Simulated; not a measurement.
# Mn3Si: parallel and opposed starts, part 2 of 2

Wanted: the moments of Mn3Si and the energy of each order that was tried.

Plane-wave spin-polarised DFT; first run at PBE; each input names its own settings.

So far, largest site moment (μB): step 2 (run 1 (ferro +++)) 2.56; step 3 (start moments [3.5, -3.5, -3.5, 0.0] μB, initial order ferri +--) 2.56.

## 4. Run 3 (antiferro q=(0,0,1/2) +−+−−+) (continued)

Level of this step: PBE; plane-wave spin-polarised DFT, collinear, default PAW files, self-consistent single point.

Site moment by atom:

| atom | site moment (μB) |
| --- | --- |
| Mn1 | 2.28 |
| Mn2 | -2.28 |
| Mn3 | -0.52 |
| Mn4 | 0.52 |
| Mn5 | -0.52 |
| Mn6 | 0.52 |
| Si7 | 0.00 |
| Si8 | 0.00 |

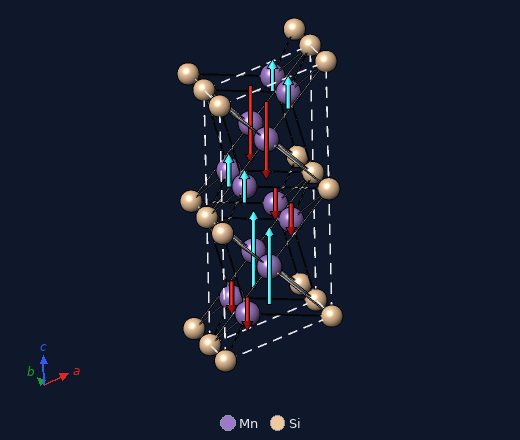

Site moment as arrows, the longest 2.28 μB. Up and down stand for the sign. Arrows give size and sign along the axis of quantisation, drawn up and down the page. Each arrow also spans its atom, so small moments look longer than they are. The two directions have two colours. 1×2×1 cells are drawn. Some periodic images of atoms are drawn too.

The run ends antiferromagnetic, with moments up to 2.28 μB; some typed moments turned over, 7.34 meV an atom above the first run in free energy.

## 5. Start 4: antiferro q=(0,0,1/2) +−−+−+

A self-consistent run from these starting moments shows which magnetic state they lead to.

The cell is doubled to 8 atoms to hold this order.

File input.yaml:

```yaml
crystal:
  lattice:
    - [0.0, 2.861, 2.861]
    - [2.861, 0.0, 2.861]
    - [5.722, 5.722, 0.0]
  atoms:
    - { symbol: Mn, position: [0.5, 0.5, 0.25], spin: 3.5 }
    - { symbol: Mn, position: [0.5, 0.5, 0.75], spin: -3.5 }
    - { symbol: Mn, position: [0.25, 0.25, 0.125], spin: -3.5 }
    - { symbol: Mn, position: [0.25, 0.25, 0.625], spin: 3.5 }
    - { symbol: Mn, position: [0.75, 0.75, 0.375], spin: -3.5 }
    - { symbol: Mn, position: [0.75, 0.75, 0.875], spin: 3.5 }
    - { symbol: Si, position: [0.0, 0.0, 0.0] }
    - { symbol: Si, position: [0.0, 0.0, 0.5] }
magnetization:
  spin_polarized: true
kpoints:
  mp_grid: { grid: [10, 10, 5] }
hamiltonian:
  xc: pbe
scf:
  occupations: { method: fermi_dirac, width: 0.1 }
  lower_state_search: "off"
checkpoint:
  write: ground.run
  compress: false
  write_wavefunctions: false
  write_every: 100000
```

Launch:

```
$ dft run input.yaml --threads 2 --pin off --max-ram 5120MiB --backend cpu --events-out ev --progress --plain --runs-dir out
```

Numbers of over 12 decimals in the logs are rounded to 6 here.

Log:

```text
[...]
Crystal: 8 atoms, lattice volume = 93.673 Å³
Basis set: ecut = 420 eV, 1853 PW (Γ)
Bands: 72, of which v1, the nominal top of the filled ones, is band 49 counted from 1 (48 counted from 0)
Symmetry: 12 space group operations
[...]
k-points: 58 of 500
[...]
Starting moments: Σ|m| = 21 μB on 6 of 8 sites
[...]
Per-site moments (μB) at R_I (Å): [(2.277736, 1.022051), (-2.277736, 1.022051), (-0.524712, 1.022051), (0.524712, 1.022051), (-0.524712, 1.022051), (0.524712, 1.022051), (-1.2095936403788478e-17, 1.022051), (1.1186587208019617e-17, 1.022051)]
Free energy (F): -24667.152921 eV
[...]
Internal energy: -24666.910051 eV  (E = F + TS)
E sigma→0 (E₀):  -24667.031486 eV
Entropy (-TS):   -0.242871 eV (-30.359 meV/atom)
Fermi energy:    17.124754 eV
[...]
[key lines of the parts left out:]
SCF converged after 15 iterations
Magnetization: 0.0000 μB (49.0000 up, 49.0000 down)
```

Elapsed: 14 s, on 2 threads of Arm Neoverse V2, shared host; peak memory 0.72 GiB.

The run ends antiferromagnetic, with moments up to 2.28 μB, 7.34 meV an atom above the first run in free energy.

## 6. Order 5, typed as antiferro q=(0,0,1/2) +−+−+−

The cell is doubled to 8 atoms to hold this order.

input.yaml, the sections that differ from step 5:

```yaml
crystal:
  lattice:
    - [0.0, 2.861, 2.861]
    - [2.861, 0.0, 2.861]
    - [5.722, 5.722, 0.0]
  atoms:
    - { symbol: Mn, position: [0.5, 0.5, 0.25], spin: 3.5 }
    - { symbol: Mn, position: [0.5, 0.5, 0.75], spin: -3.5 }
    - { symbol: Mn, position: [0.25, 0.25, 0.125], spin: 3.5 }
    - { symbol: Mn, position: [0.25, 0.25, 0.625], spin: -3.5 }
    - { symbol: Mn, position: [0.75, 0.75, 0.375], spin: 3.5 }
    - { symbol: Mn, position: [0.75, 0.75, 0.875], spin: -3.5 }
    - { symbol: Si, position: [0.0, 0.0, 0.0] }
    - { symbol: Si, position: [0.0, 0.0, 0.5] }
# magnetization, kpoints, hamiltonian, scf, checkpoint: as in step 5
```

Log:

```text
[...]
Crystal: 8 atoms, lattice volume = 93.673 Å³
Basis set: ecut = 420 eV, 1853 PW (Γ)
Bands: 72, of which v1, the nominal top of the filled ones, is band 49 counted from 1 (48 counted from 0)
Symmetry: 12 space group operations
[...]
k-points: 58 of 500
[...]
Starting moments: Σ|m| = 21 μB on 6 of 8 sites
[...]
Per-site moments (μB) at R_I (Å): [(2.277871, 1.022051), (-2.277871, 1.022051), (-0.525055, 1.022051), (0.525055, 1.022051), (-0.525055, 1.022051), (0.525055, 1.022051), (-3.026569830381954e-17, 1.022051), (2.935756300452105e-17, 1.022051)]
Free energy (F): -24667.152921 eV
[...]
Internal energy: -24666.910075 eV  (E = F + TS)
E sigma→0 (E₀):  -24667.031498 eV
Entropy (-TS):   -0.242847 eV (-30.356 meV/atom)
Fermi energy:    17.124872 eV
[...]
[key lines of the parts left out:]
SCF converged after 20 iterations
Magnetization: 0.0000 μB (49.0000 up, 49.0000 down)
```

The job ended after 25 s (2 threads; peak memory 0.73 GiB; 47 s of CPU time).

The run ends antiferromagnetic, with moments up to 2.28 μB; some typed moments turned over, 7.34 meV an atom above the first run in free energy.

## 7. The states side by side

Lowest of the starts tried; no proof of the ground state; «order kept» is no where a typed moment turned over or fell under 0.15 μB. Ranking, by row:

| typed order | final state | order kept | energy over the lowest (meV an atom) | energy (meV a magnetic atom) | largest moment (μB) | net moment (μB a cell) | atoms |
| --- | --- | --- | --- | --- | --- | --- | --- |
| ferri +-- | ferrimagnetic | yes | 0 | 0 | 2.556 | 1.029 | 4 |
| ferro +++ | ferrimagnetic | no | 0 | 0 | 2.556 | 1.029 | 4 |
| antiferro q=(0,0,1/2) +--+-+ | antiferromagnetic | yes | 7.335 | 9.78 | 2.278 | 0 | 8 |
| antiferro q=(0,0,1/2) +-+-+- | antiferromagnetic | no | 7.335 | 9.78 | 2.278 | 0 | 8 |
| antiferro q=(0,0,1/2) +-+--+ | antiferromagnetic | no | 7.335 | 9.78 | 2.278 | 0 | 8 |

## 8. What came out

```yaml
lowest_state_found: ferrimagnetic (typed ferri +−−)
largest_site_moment_in_that_state: 2.56 μB
net_moment_a_cell_in_that_state: 1.03 μB
next_state: antiferromagnetic, 9.78 meV a magnetic atom higher
```

What this shows: Of the runs that finished, the ferrimagnetic state from the start «ferri +−−» lies lowest, with moments up to 2.56 μB, 9.8 meV a magnetic atom below the next, an antiferromagnetic state. 3 of 5 starts lost or turned typed moments, so their energies belong to the state reached, not the one typed. A coupling run on the lowest state with moments reads a negative rotation (-66 meV a cell at q = (0.00, 0.00, -0.50) of its cell, a point of a coarse mesh), so another order, collinear or not, may lie lower; for orders in the ranking the self-consistent energies outweigh this reading. These are free energies at a smearing of 0.1 eV; extrapolated to zero width the step to the next state is 14.1 meV a magnetic atom.

To bear in mind: Only free energies at a smearing of 0.1 eV are compared; with states at the Fermi level the differences shift at zero width. Only 2 distinct collinear end states were compared; further patterns, canted and longer-period orders are not in the ranking. The cell is a database entry; whether it is the phase that this substance takes at low temperature was not checked, so the results belong to this structure alone. The program's own search for lower states was off in the run that this rests on.

[Logs and program files are shortened in this print: banners, set-up blocks, solver, clock and traceback lines can be left out without a mark of their own.]

[Logs are printed without paths, hosts, clocks, repeated set-up lines and the standing remarks that a program may print on its own settings, such as how far it seeks lower states.]

[Hosts, paths, dates, database ids (printed as entryN), source tags and the programs' standing remarks are cut or masked in the printed files.]

[Where a cell is said to come from a database of computed structures, the database is the Materials Project.]
